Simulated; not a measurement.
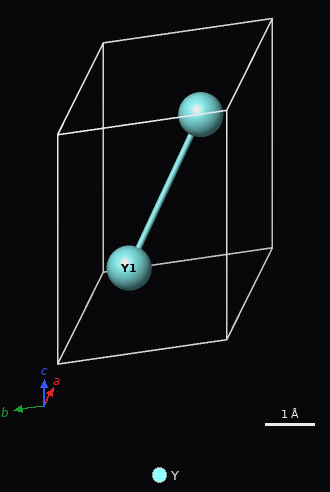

**Figure 1.** The input geometry (ball-and-stick view of the cell of the calculation, seen at an oblique angle; atoms are numbered from 1 in the order of the input). Near neighbours in the crystal (not all of them lie inside the picture): Y has 12 Y at 3.49 to 3.59 Å.

# Run report: Y, elastic-constant calculation

The run: elastic-constant calculation of Y (P6₃/mmc, 2 atoms in the cell). Method and program: DFT, PBEsol, PAW with the program's default frozen-core files, scalar-relativistic; elastic constants from stresses of strained cells, no spin polarisation.

The structure derives from an entry of the Crystallography Open Database. It belongs to a series of runs on one base structure; here: ions clamped, PAW files. Figures and captions count atoms from 1; the log counts them from 0 in places.

Input:
```yaml
crystal:
  lattice:
    - [3.59199208708, 0.0, 0.0]
    - [-1.79599604354, 3.11075639761, 0.0]
    - [0.0, 0.0, 5.61408351955]
  atoms:
    - { symbol: "Y", position: [0.333333333333, 0.666666666667, 0.25] }
    - { symbol: "Y", position: [0.666666666667, 0.333333333333, 0.75] }
kpoints:
  mp_grid: { grid: [16, 16, 8] }
scf:
  occupations: { method: fermi_dirac, width: 0.1 }
hamiltonian:
  xc: pbesol
  pseudopotentials: { kind: paw }
elastic:
  mode: clamped_ion
  stencil: two_point
  amplitude: 0.008
```

Run on 1 thread of Intel Xeon (Granite Rapids), 64 GiB of memory available, shared host.

Launched with:
```bash
dft run input.yaml --threads 1 --pin off --max-ram 2048MiB --backend cpu --events-out ev --progress --plain --runs-dir out
```

Output:
```
Engine: dft, x86_64-unknown-linux-gnu
Pseudopotentials: kind: paw
Pseudopotential: Y, paw, valence charge 11, recommended cutoff 420 eV (normal), Y.paw
Functional definition: PBEsol
  exchange = pbesol_x
  correlation = pbesol_c
Crystal: 2 atoms, lattice volume = 62.731 Å³
Basis set: ecut = 420 eV, 1207 PW (Γ)
Bands: 15, of which v1, the nominal top of the filled ones, is band 11 counted from 1 (10 counted from 0)
Symmetry: 24 space group operations
Space group: P63/mmc (ITA 194), of the structure as read, at distance tolerance 4.0e-5 Å
k-points: 150 of 2048
Non-local potential: Y, projectors of the file, l = 0: 3, l = 1: 2, l = 2: 2, l = 3: 1
PAW form: soft (Blöchl's): semilocal exchange-correlation on the pseudo side does not see the compensation charge
PAW frozen core: Y, regenerated for the run's functional, and the local potential with it (the file was generated under x = pbe(κ = 0.804, μ = 0.2195149727645171), c = pbe(β = 0.06672455060314922))
PAW one-centre angular grid: Y, 590 points (default); XC on 64 Gauss nodes
Initial density: superposition of atomic densities (neutral atoms: chi_scale 0, normalization atom), corrected by the library's trained network
Initial wavefunctions: pseudopotential atomic-orbital guess
Functional: x = pbesol(κ = 0.804, μ = 0.12345679012345678), c = pbesol(β = 0.046)
SCF iter   1: F=—  HF=-7590.205609 eV  |F-HF|=—  |Δ(HF+E_count)|=         —  Δρ=2.29e-3  dr2=2.28e-3  ethr=1.77e-3  ⟨swp⟩=4.4  Hψ=9869  notcnv=0
preconditioner: auto → Kerker (q_TF=auto, 2.291 Å⁻¹)  [metal: Δε(μ)=0.031 eV  Ē_g=2.602 eV  σ=0.100 eV  W_gap=0.08  n_scr=10 (ndim 8)  ℏωp=11.5 eV  f_vac=0.000  D(μ)=3.64/eV (n_scr^D=34)]
SCF iter   2: F=—  HF=-7590.205253 eV  |F-HF|=—  |Δ(HF+E_count)|=   3.56e-4  Δρ=1.25e-3  dr2=6.90e-4  ethr=1.04e-5  ⟨swp⟩=2.1  Hψ=4800  notcnv=0
SCF iter   3: F=—  HF=-7590.205198 eV  |F-HF|=—  |Δ(HF+E_count)|=   5.48e-5  Δρ=2.15e-4  dr2=4.56e-5  ethr=3.14e-6  ⟨swp⟩=1.9  Hψ=2555  notcnv=0
SCF iter   4: F=—  HF=-7590.205184 eV  |F-HF|=—  |Δ(HF+E_count)|=   1.43e-5  Δρ=7.65e-5  dr2=3.92e-6  ethr=2.07e-7  ⟨swp⟩=2.5  Hψ=3304  notcnv=0
SCF iter   5: F=—  HF=-7590.205183 eV  |F-HF|=—  |Δ(HF+E_count)|=   5.94e-7  Δρ=1.28e-5  dr2=8.17e-8  ethr=1.78e-8  ⟨swp⟩=2.0  Hψ=3867  notcnv=0
SCF iter   6: F=—  HF=-7590.205183 eV  |F-HF|=—  |Δ(HF+E_count)|=   6.52e-8  Δρ=2.72e-6  dr2=3.32e-9  ethr=3.71e-10  ⟨swp⟩=2.5  Hψ=4088  notcnv=0
SCF iter   7: F=—  HF=-7590.205183 eV  |F-HF|=—  |Δ(HF+E_count)|=  5.58e-10  Δρ=7.01e-7  dr2=2.62e-10  ethr=1.51e-11  ⟨swp⟩=2.5  Hψ=3962  notcnv=0
SCF iter   8: F=—  HF=-7590.205183 eV  |F-HF|=—  |Δ(HF+E_count)|=  9.28e-11  Δρ=1.41e-7  dr2=1.12e-11  ethr=1.19e-12  ⟨swp⟩=2.8  Hψ=4093  notcnv=0
SCF iter   9: F=-7590.205183 eV  HF=-7590.205183 eV  |F-HF|=1.82e-12  |Δ(HF+E_count)|=  3.64e-12  Δρ=9.09e-9  dr2=4.67e-14  ethr=1.00e-12  ⟨swp⟩=2.9  Hψ=9778  notcnv=0
SCF 1 converged in 9 iterations: F = -7590.205183 eV  dr2 = 4.67e-14
  greatest PAW one-centre occupation: 0.993 electrons in one spin orbital (limit 2), on the Y atom at site 1 (counted from 0), in its partial waves of l = 0
Crystal: 2 atoms, lattice volume = 62.229 Å³
Basis set: ecut = 420 eV, 1201 PW (Γ)
Symmetry: 8 space group operations
k-points: 365 of 2048
Initial density: handed on by an earlier stage of this run
Initial wavefunctions: those handed on with the density
iter 1 solved again at ethr=9.61e-8 eV; its pass at ethr=3.10e-3 eV (dr2=2.11e-5 eV) is discarded
SCF iter   1: F=—  HF=-7590.204013 eV  |F-HF|=—  |Δ(HF+E_count)|=         —  Δρ=2.14e-4  dr2=1.44e-5  ethr=9.61e-8  ⟨swp⟩=3.0  Hψ=40448  notcnv=0
preconditioner: auto → Kerker (q_TF=auto, 2.294 Å⁻¹)  [metal: Δε(μ)=0.009 eV  Ē_g=2.607 eV  σ=0.100 eV  W_gap=0.02  n_scr=10 (ndim 8)  ℏωp=11.5 eV  f_vac=0.000  D(μ)=3.65/eV (n_scr^D=34)]
SCF iter   2: F=—  HF=-7590.204014 eV  |F-HF|=—  |Δ(HF+E_count)|=   9.69e-7  Δρ=1.25e-4  dr2=5.18e-6  ethr=6.54e-8  ⟨swp⟩=1.0  Hψ=5475  notcnv=0
SCF iter   3: F=—  HF=-7590.204016 eV  |F-HF|=—  |Δ(HF+E_count)|=   1.45e-6  Δρ=1.40e-5  dr2=1.11e-7  ethr=2.35e-8  ⟨swp⟩=2.1  Hψ=9538  notcnv=0
SCF iter   4: F=—  HF=-7590.204015 eV  |F-HF|=—  |Δ(HF+E_count)|=   1.24e-7  Δρ=1.89e-6  dr2=2.19e-9  ethr=5.05e-10  ⟨swp⟩=2.5  Hψ=9759  notcnv=0
SCF iter   5: F=—  HF=-7590.204015 eV  |F-HF|=—  |Δ(HF+E_count)|=  5.00e-11  Δρ=3.33e-7  dr2=6.34e-11  ethr=9.95e-12  ⟨swp⟩=2.0  Hψ=7100  notcnv=0
SCF iter   6: F=—  HF=-7590.204015 eV  |F-HF|=—  |Δ(HF+E_count)|=  9.09e-13  Δρ=7.21e-8  dr2=2.78e-12  ethr=2.88e-13 (applied; sched 1.00e-12)  ⟨swp⟩=2.2  Hψ=9679  notcnv=0
SCF iter   7: F=-7590.204015 eV  HF=-7590.204015 eV  |F-HF|=1.82e-12  |Δ(HF+E_count)|=    0.00e0  Δρ=1.14e-8  dr2=7.94e-14  ethr=1.00e-12  ⟨swp⟩=2.9  Hψ=20398  notcnv=0
SCF 2 converged in 7 iterations: F = -7590.204015 eV  dr2 = 7.94e-14
Crystal: 2 atoms, lattice volume = 63.233 Å³
Basis set: ecut = 420 eV, 1231 PW (Γ)
iter 1 solved again at ethr=4.09e-10 eV; its pass at ethr=3.10e-3 eV (dr2=9.00e-8 eV) is discarded
SCF iter   1: F=—  HF=-7590.204301 eV  |F-HF|=—  |Δ(HF+E_count)|=         —  Δρ=1.69e-5  dr2=8.59e-8  ethr=4.09e-10  ⟨swp⟩=2.2  Hψ=36601  notcnv=0
preconditioner: auto → Kerker (q_TF=auto, 2.288 Å⁻¹)  [metal: Δε(μ)=0.010 eV  Ē_g=2.585 eV  σ=0.100 eV  W_gap=0.02  n_scr=10 (ndim 8)  ℏωp=11.4 eV  f_vac=0.000  D(μ)=3.65/eV (n_scr^D=34)]
SCF iter   2: F=—  HF=-7590.204301 eV  |F-HF|=—  |Δ(HF+E_count)|=   3.22e-8  Δρ=9.80e-6  dr2=3.51e-8  ethr=3.91e-10  ⟨swp⟩=1.0  Hψ=5475  notcnv=0
SCF iter   3: F=—  HF=-7590.204301 eV  |F-HF|=—  |Δ(HF+E_count)|=   9.31e-9  Δρ=1.10e-6  dr2=7.82e-10  ethr=1.60e-10  ⟨swp⟩=1.0  Hψ=5522  notcnv=0
SCF iter   4: F=—  HF=-7590.204301 eV  |F-HF|=—  |Δ(HF+E_count)|=  4.49e-10  Δρ=2.13e-7  dr2=2.27e-11  ethr=3.55e-12  ⟨swp⟩=3.0  Hψ=9967  notcnv=0
SCF iter   5: F=—  HF=-7590.204301 eV  |F-HF|=—  |Δ(HF+E_count)|=    0.00e0  Δρ=3.37e-8  dr2=5.25e-13  ethr=1.03e-13 (applied; sched 1.00e-12)  ⟨swp⟩=2.3  Hψ=7946  notcnv=0
SCF iter   6: F=-7590.204301 eV  HF=-7590.204301 eV  |F-HF|=1.82e-12  |Δ(HF+E_count)|=  3.64e-12  Δρ=8.56e-9  dr2=3.47e-14  ethr=1.00e-12  ⟨swp⟩=4.0  Hψ=16521  notcnv=0
SCF 3 converged in 6 iterations: F = -7590.204301 eV  dr2 = 3.47e-14
iter 1 solved again at ethr=1.65e-7 eV; its pass at ethr=3.10e-3 eV (dr2=3.64e-5 eV) is discarded
SCF iter   1: F=—  HF=-7590.204272 eV  |F-HF|=—  |Δ(HF+E_count)|=         —  Δρ=2.44e-4  dr2=2.35e-5  ethr=1.65e-7  ⟨swp⟩=3.2  Hψ=16365  notcnv=0
preconditioner: auto → Kerker (q_TF=auto, 2.294 Å⁻¹)  [metal: Δε(μ)=0.020 eV  Ē_g=2.611 eV  σ=0.100 eV  W_gap=0.05  n_scr=10 (ndim 8)  ℏωp=11.5 eV  f_vac=0.000  D(μ)=3.58/eV (n_scr^D=34)]
SCF iter   2: F=—  HF=-7590.204271 eV  |F-HF|=—  |Δ(HF+E_count)|=   6.77e-7  Δρ=1.44e-4  dr2=8.57e-6  ethr=1.07e-7  ⟨swp⟩=1.0  Hψ=2250  notcnv=0
SCF iter   3: F=—  HF=-7590.204272 eV  |F-HF|=—  |Δ(HF+E_count)|=   5.59e-7  Δρ=1.25e-5  dr2=7.23e-8  ethr=3.89e-8  ⟨swp⟩=2.6  Hψ=3806  notcnv=0
SCF iter   4: F=—  HF=-7590.204271 eV  |F-HF|=—  |Δ(HF+E_count)|=   3.60e-7  Δρ=1.74e-6  dr2=1.55e-9  ethr=3.29e-10  ⟨swp⟩=2.9  Hψ=4191  notcnv=0
SCF iter   5: F=—  HF=-7590.204271 eV  |F-HF|=—  |Δ(HF+E_count)|=  2.96e-10  Δρ=3.72e-7  dr2=8.08e-11  ethr=7.05e-12  ⟨swp⟩=2.1  Hψ=3690  notcnv=0
SCF iter   6: F=—  HF=-7590.204271 eV  |F-HF|=—  |Δ(HF+E_count)|=  2.73e-12  Δρ=7.54e-8  dr2=3.10e-12  ethr=3.67e-13 (applied; sched 1.00e-12)  ⟨swp⟩=1.9  Hψ=2791  notcnv=0
SCF iter   7: F=-7590.204271 eV  HF=-7590.204271 eV  |F-HF|=1.82e-12  |Δ(HF+E_count)|=  9.09e-13  Δρ=1.06e-8  dr2=6.15e-14  ethr=1.00e-12  ⟨swp⟩=3.0  Hψ=8848  notcnv=0
SCF 4 converged in 7 iterations: F = -7590.204271 eV  dr2 = 6.15e-14
iter 1 solved again at ethr=5.98e-10 eV; its pass at ethr=3.10e-3 eV (dr2=1.32e-7 eV) is discarded
SCF iter   1: F=—  HF=-7590.204028 eV  |F-HF|=—  |Δ(HF+E_count)|=         —  Δρ=1.50e-5  dr2=1.12e-7  ethr=5.98e-10  ⟨swp⟩=2.1  Hψ=14773  notcnv=0
preconditioner: auto → Kerker (q_TF=auto, 2.288 Å⁻¹)  [metal: Δε(μ)=0.004 eV  Ē_g=2.582 eV  σ=0.100 eV  W_gap=0.01  n_scr=10 (ndim 8)  ℏωp=11.4 eV  f_vac=0.000  D(μ)=3.72/eV (n_scr^D=34)]
SCF iter   2: F=—  HF=-7590.204028 eV  |F-HF|=—  |Δ(HF+E_count)|=   5.86e-8  Δρ=8.36e-6  dr2=3.95e-8  ethr=5.10e-10  ⟨swp⟩=1.0  Hψ=2250  notcnv=0
SCF iter   3: F=—  HF=-7590.204028 eV  |F-HF|=—  |Δ(HF+E_count)|=   2.23e-8  Δρ=1.10e-6  dr2=8.90e-10  ethr=1.80e-10  ⟨swp⟩=2.7  Hψ=3919  notcnv=0
SCF iter   4: F=—  HF=-7590.204028 eV  |F-HF|=—  |Δ(HF+E_count)|=  1.72e-10  Δρ=2.47e-7  dr2=2.52e-11  ethr=4.04e-12  ⟨swp⟩=1.8  Hψ=2578  notcnv=0
SCF iter   5: F=—  HF=-7590.204028 eV  |F-HF|=—  |Δ(HF+E_count)|=  2.73e-12  Δρ=3.42e-8  dr2=4.05e-13  ethr=1.15e-13 (applied; sched 1.00e-12)  ⟨swp⟩=2.2  Hψ=3855  notcnv=0
SCF iter   6: F=-7590.204028 eV  HF=-7590.204028 eV  |F-HF|=0.00e0  |Δ(HF+E_count)|=  4.55e-12  Δρ=5.98e-9  dr2=1.71e-14  ethr=1.00e-12  ⟨swp⟩=4.0  Hψ=6734  notcnv=0
SCF 5 converged in 6 iterations: F = -7590.204028 eV  dr2 = 1.71e-14
Crystal: 2 atoms, lattice volume = 62.730 Å³
Basis set: ecut = 420 eV, 1217 PW (Γ)
Symmetry: 4 space group operations
k-points: 554 of 2048
iter 1 solved again at ethr=5.57e-7 eV; its pass at ethr=3.10e-3 eV (dr2=1.23e-4 eV) is discarded
SCF iter   1: F=—  HF=-7590.204862 eV  |F-HF|=—  |Δ(HF+E_count)|=         —  Δρ=1.68e-4  dr2=9.94e-6  ethr=5.57e-7  ⟨swp⟩=2.3  Hψ=56356  notcnv=0
preconditioner: auto → Kerker (q_TF=auto, 2.291 Å⁻¹)  [metal: Δε(μ)=0.018 eV  Ē_g=2.595 eV  σ=0.100 eV  W_gap=0.05  n_scr=10 (ndim 8)  ℏωp=11.5 eV  f_vac=0.000  D(μ)=3.65/eV (n_scr^D=34)]
SCF iter   2: F=—  HF=-7590.204863 eV  |F-HF|=—  |Δ(HF+E_count)|=   8.63e-8  Δρ=1.02e-4  dr2=4.35e-6  ethr=4.52e-8  ⟨swp⟩=1.4  Hψ=9032  notcnv=0
SCF iter   3: F=—  HF=-7590.204863 eV  |F-HF|=—  |Δ(HF+E_count)|=   5.20e-7  Δρ=1.33e-5  dr2=6.58e-8  ethr=1.98e-8  ⟨swp⟩=1.0  Hψ=8321  notcnv=0
SCF iter   4: F=—  HF=-7590.204863 eV  |F-HF|=—  |Δ(HF+E_count)|=   1.89e-7  Δρ=2.67e-6  dr2=4.46e-9  ethr=2.99e-10  ⟨swp⟩=2.1  Hψ=13225  notcnv=0
SCF iter   5: F=—  HF=-7590.204863 eV  |F-HF|=—  |Δ(HF+E_count)|=  8.44e-10  Δρ=7.63e-7  dr2=2.12e-10  ethr=2.03e-11  ⟨swp⟩=1.8  Hψ=9549  notcnv=0
SCF iter   6: F=—  HF=-7590.204863 eV  |F-HF|=—  |Δ(HF+E_count)|=  7.28e-12  Δρ=9.20e-8  dr2=3.06e-12  ethr=9.64e-13 (applied; sched 1.00e-12)  ⟨swp⟩=2.7  Hψ=15166  notcnv=0
SCF iter   7: F=—  HF=-7590.204863 eV  |F-HF|=—  |Δ(HF+E_count)|=  1.82e-12  Δρ=1.92e-8  dr2=1.19e-13  ethr=1.39e-14 (applied; sched 1.00e-12)  ⟨swp⟩=2.9  Hψ=15460  notcnv=0
SCF iter   8: F=-7590.204863 eV  HF=-7590.204863 eV  |F-HF|=3.64e-12  |Δ(HF+E_count)|=  1.82e-12  Δρ=2.59e-9  dr2=3.08e-15  ethr=1.00e-12  ⟨swp⟩=3.4  Hψ=23519  notcnv=0
SCF 6 converged in 8 iterations: F = -7590.204863 eV  dr2 = 3.08e-15
iter 1 solved again at ethr=7.53e-11 eV; its pass at ethr=3.10e-3 eV (dr2=1.66e-8 eV) is discarded
SCF iter   1: F=—  HF=-7590.204863 eV  |F-HF|=—  |Δ(HF+E_count)|=         —  Δρ=7.02e-6  dr2=1.63e-8  ethr=7.53e-11  ⟨swp⟩=2.4  Hψ=56175  notcnv=0
SCF iter   2: F=—  HF=-7590.204863 eV  |F-HF|=—  |Δ(HF+E_count)|=   1.18e-8  Δρ=3.93e-6  dr2=6.20e-9  ethr=7.40e-11  ⟨swp⟩=1.0  Hψ=8310  notcnv=0
SCF iter   3: F=—  HF=-7590.204863 eV  |F-HF|=—  |Δ(HF+E_count)|=   4.46e-9  Δρ=4.71e-7  dr2=1.00e-10  ethr=2.82e-11  ⟨swp⟩=2.2  Hψ=14350  notcnv=0
SCF iter   4: F=—  HF=-7590.204863 eV  |F-HF|=—  |Δ(HF+E_count)|=  5.64e-11  Δρ=7.18e-8  dr2=1.45e-12  ethr=4.57e-13 (applied; sched 1.00e-12)  ⟨swp⟩=1.9  Hψ=12428  notcnv=0
SCF iter   5: F=-7590.204863 eV  HF=-7590.204863 eV  |F-HF|=9.09e-13  |Δ(HF+E_count)|=  1.82e-12  Δρ=9.85e-9  dr2=3.06e-14  ethr=1.00e-12  ⟨swp⟩=4.0  Hψ=28655  notcnv=0
SCF 7 converged in 5 iterations: F = -7590.204863 eV  dr2 = 3.06e-14
SCF converged after 9 iterations
Free energy (F): -7590.205183 eV
Harris-Foulkes:  -7590.205183 eV  (|F-HF|=1.82e-12)
Internal energy: -7590.087788 eV  (E = F + TS)
E sigma→0 (E₀):  -7590.146486 eV
Entropy (-TS):   -0.117395 eV (-58.698 meV/atom)
Fermi energy:    9.742280 eV
--- Per-component energies (eV) ---
  E_band       = -231.734285
  E_kinetic    = 610.185825
  E_local      = -1197.737625  (includes V_loc(G=0)·N_el)
  E_nonlocal   = 103.740210
  E_hartree    = 378.671509
  E_xc         = -343.031128
  E_vxc        = -395.814212  (∫ρ·V_xc dr)
  E_paw        = -5546.984970  (= ΣΔE_a)
  E_vpaw       = -109.451501  (= ΣTr[D̂ρ^β])
  E_aug_tail   = 0.000005  (compensation charges beyond the density's cutoff)
  E_ewald      = -1595.229159
  E_core_change = 0.297546  (= ΣΔE_core)
  E_smearing   = -0.117395  (= −TS)
  E_closure    = -0.000000  (closes the sum)
  Σ components = -7590.205183   (vs F -7590.205183, Δ=0.00e0)
--- Forces (eV/Å), atoms counted from 1 ---
  atom   1  Y     -0.00000000     0.00000000     0.00000000
  atom   2  Y     -0.00000000    -0.00000000     0.00000000
  max |Σ_I F_I| component: 2.78e-17 eV/Å
--- Stress (GPa, compression-positive) ---
        0.042461       0.000000       0.000000
        0.000000       0.042461       0.000000
        0.000000       0.000000      -0.043057
  P = ⅓ Tr σ = 0.0140 GPa (0.140 kbar)
--- Band table (eV; the first three rows and the last of 150) ---
  k-point 0: bands = ["-32.7008", "-32.6082", "-13.0816", "-12.5161", "-12.5161", "-12.4097", "-12.4097", "-12.3724", "5.0161", "7.8235", "10.8094", "11.5215", "11.5215", "11.8724", "12.1718"]
  k-point 1: bands = ["-32.6973", "-32.6118", "-13.0563", "-12.5121", "-12.5121", "-12.4138", "-12.4138", "-12.4012", "5.1245", "7.7631", "10.6936", "11.4557", "11.4557", "11.7659", "12.0751"]
  k-point 2: bands = ["-32.6873", "-32.6219", "-12.9834", "-12.5006", "-12.5006", "-12.4825", "-12.4254", "-12.4254", "5.4381", "7.5361", "10.5075", "11.3625", "11.3625", "11.4774", "11.8514"]
  k-point 149: bands = ["-32.6063", "-32.6063", "-12.9368", "-12.9368", "-12.7564", "-12.7564", "-12.4903", "-12.4903", "9.1166", "9.1166", "9.5628", "9.5628", "10.2178", "10.2178", "12.5618"]
--- Elastic constants: 3 strain directions × 2 members + reference (group order 24) ---
  dense FFT box of the reference and of every strained cell: 25×25×40
  strains applied: 11, 33, 23; error gains: componentwise 1.00 (the most a stress slope's error grows in a printed constant), spectral 1.41 (1 for all six strains in a standard setting)
  C = ∂σ_k/∂η_j (tension-positive GPa; Voigt order 11 22 33 23 13 12):
        81.832     20.290     23.310      0.000      0.000      0.000
        20.290     81.832     23.310      0.000      0.000      0.000
        23.224     23.224     82.526      0.000      0.000      0.000
         0.000      0.000      0.000     25.584      0.000      0.000
         0.000      0.000      0.000      0.000     25.584      0.000
         0.000     -0.000      0.000      0.000      0.000     30.771
  reference stress σ⁰ (GPa):     -0.042     -0.042      0.043     -0.000     -0.000     -0.000
  C* (energy form; C + prestress term) asymmetry max|C*_kj − C*_jk| = 8.513e-5 GPa — a small one proves nothing (zero by symmetry where the batch's group is 432, −43m or m−3m); a large one is finite-difference/SCF noise where every solve meets its electron count
  moduli (Voigt/Reuss/Hill, GPa): K = 42.20/42.19/42.20   G = 28.35/28.15/28.25   E = 69.28   ν = 0.226
  mechanically stable: yes (min eigenvalue of sym C = 25.58 GPa)
  strain η (Voigt 11):  stress-route row diagonal C_11 = 81.83 GPa, energy-path curvature d²(F+E_count+ΔE)/dδ²/Ω₀ = 81.84 GPa
         δ    σ_11 (GPa)             F (eV)   n_scf  n_hpsi   n_pw
    -8.000e-3      -0.7063       -7590.2040155       7  107901   1237
     8.000e-3       0.6030       -7590.2043010       6   87524   1258
  strain η (Voigt 33):  stress-route row diagonal C_33 = 82.53 GPa, energy-path curvature d²(F+E_count+ΔE)/dδ²/Ω₀ = 82.53 GPa
         δ    σ_33 (GPa)             F (eV)   n_scf  n_hpsi   n_pw
    -8.000e-3      -0.6298       -7590.2042712       7   44229   1240
     8.000e-3       0.6906       -7590.2040283       6   36425   1260
  strain η (Voigt 23):  stress-route row diagonal C_44 = 25.58 GPa, energy-path curvature d²(F+E_count+ΔE)/dδ²/Ω₀ = 25.59 GPa
         δ    σ_23 (GPa)             F (eV)   n_scf  n_hpsi   n_pw
    -8.000e-3      -0.2047       -7590.2048629       8  158948   1246
     8.000e-3       0.2047       -7590.2048629       5  128226   1246
```

File elastic.tsv:
```
# convention: tension-positive GPa; Voigt order 11 22 33 23 13 12; engineering shear strains; stresses and constants hold the Pulay correction, whose part of sigma0, of c and of each member's stress the lines and columns named pulay_correction_..._gpa give (of
# sigma0_gpa = -4.2461364293e-2 -4.2461364293e-2 4.3056661205e-2 -0.0000000000e0 -0.0000000000e0 -0.0000000000e0
# pulay_correction_sigma0_gpa = -3.1870131304e-3 -3.1870131304e-3 -3.0575964263e-3 -0.0000000000e0 -0.0000000000e0 1.1309136636e-20
# c_energy_asymmetry_gpa = 8.5128546871e-5
# group_order = 24
# error_gain_componentwise = 1.0000000000e0	error_gain_spectral = 1.4142135624e0
# k_voigt_gpa = 4.2204159765e1	k_reuss_gpa = 4.2186957810e1	k_hill_gpa = 4.2195558787e1
# g_voigt_gpa = 2.8345584750e1	g_reuss_gpa = 2.8145983626e1	g_hill_gpa = 2.8245784188e1
# youngs_gpa = 6.9278882391e1	poisson = 2.2635792177e-1
# min_eigenvalue_gpa = 2.5584421457e1	stable = true
# k	c_k1_gpa	c_k2_gpa	c_k3_gpa	c_k4_gpa	c_k5_gpa	c_k6_gpa	c_energy_k1_gpa	c_energy_k2_gpa	c_energy_k3_gpa	c_energy_k4_gpa	c_energy_k5_gpa	c_energy_k6_gpa	pulay_correction_c_k1_gpa	pulay_correction_c_k2_gpa	pulay_correction_c_k3_gpa	pulay_correction_c_k4_gpa	pu
```

Summary:

```json
{"quantity": "outcome", "value": "converged"}
{"quantity": "space group (tolerance 0.01 Å)", "value": "P6₃/mmc (194)"}
{"quantity": "electrons treated", "value": "22"}
{"quantity": "free energy", "value": "−7590.2052 eV"}
{"quantity": "Fermi energy", "value": "9.742 eV"}
{"quantity": "pressure", "value": "0.01 GPa"}
{"quantity": "largest force (length of the vector)", "value": "under 0.001 eV/Å"}
{"quantity": "wall time", "value": "49 s"}
{"quantity": "peak memory", "value": "0.76 GiB"}
```
